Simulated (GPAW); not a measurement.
# X-ray absorption near the P K edge of AsP, by direction of the field

AsP (space group R3m, No. 160), a = 3.685 Å and c = 9.979 Å. Nearest to the absorbing atom are six As at 2.45 to 3.00 Å. GPAW gave the spectrum, with LDA and dipole transitions into the empty bands. One of the 14 atoms of the repeated cell carries a core hole, and the excited electron sits in the lowest empty state. Each line is drawn as a Gaussian of 0.9 eV full width that widens to 3.5 eV at 25 eV.

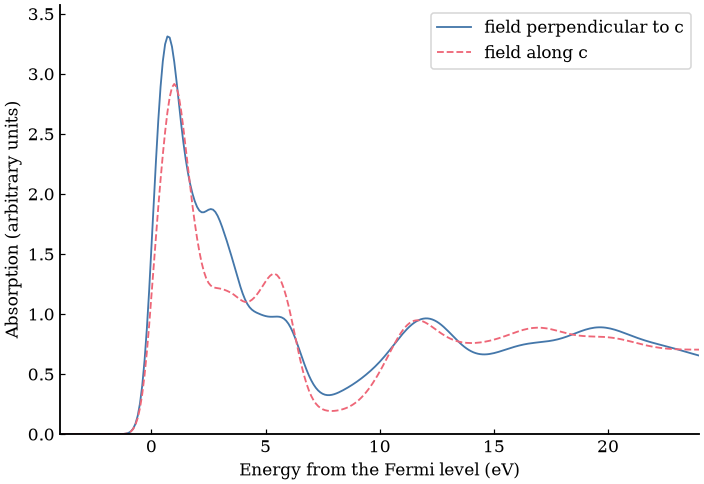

The highest maximum belongs to the field perpendicular to c, at 0.7 eV; the curve for the field along c peaks at 1.0 eV with 88 % of that height. The 1s level is round, so the dependence on direction comes from the empty p states alone. The holes repeat every 6.5 Å, close enough that they may still act on each other. The structure is taken as given: this run doesn't tell whether it is the form that the compound takes at room conditions.

Values given without a source come from calculations.

Wall times of the underlying runs (GPAW, LDA, AsP, cutoff 430 eV), all on 4 MPI ranks of Arm Neoverse V1, shared host:

| run | atoms | k-mesh | spectrum's k-mesh | empty bands | core hole | wall time |
| --- | --- | --- | --- | --- | --- | --- |
| SCF | 2 | 8×8×8 | – | – | – | 5.5 s |
| core-level spectrum | 14 | 4×4×4 | 5×5×5 | 165 | XCH | 9.6 min |
